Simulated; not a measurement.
# Electron bands of WSe₂

Two layers of WSe₂, with a = 3.235 Å in the plane. The plot shows bands computed with PBEsol (a plane-wave cutoff of 420 eV and 6 × 6 × 1 k-points). Dots are the computed points. Zero is the top of the valence band.

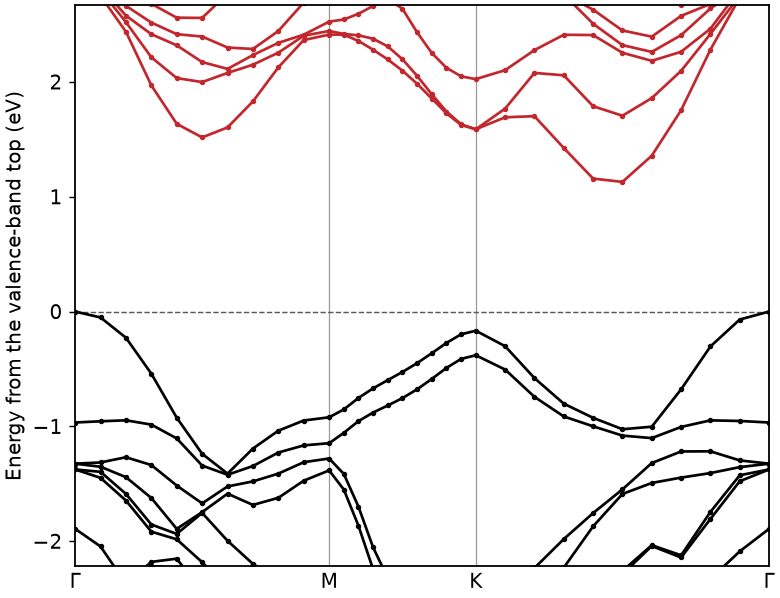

On the lines shown, the highest filled state is at Γ, the lowest empty one between K and Γ (about 50 % of the way from K). The gap between them is 1.13 eV and indirect; the smallest vertical gap is 1.75 eV, at K. PBEsol as a rule gives too small a gap, so the measured one is probably larger. Spin–orbit coupling is left out.

| point | highest filled (eV) | lowest empty (eV) | difference (eV) |
| --- | --- | --- | --- |
| Γ | 0.00 | 2.82 | 2.82 |
| M | −0.92 | 2.41 | 3.33 |
| K | −0.17 | 1.59 | 1.75 |

Some of these levels lie outside the frame of the plot.

Measured cost: 7 s on 4 threads of Arm Neoverse V1, shared host (SCF and bands, PBEsol, WSe2, 6 atoms, k-mesh 6×6×1, cutoff 420 eV).
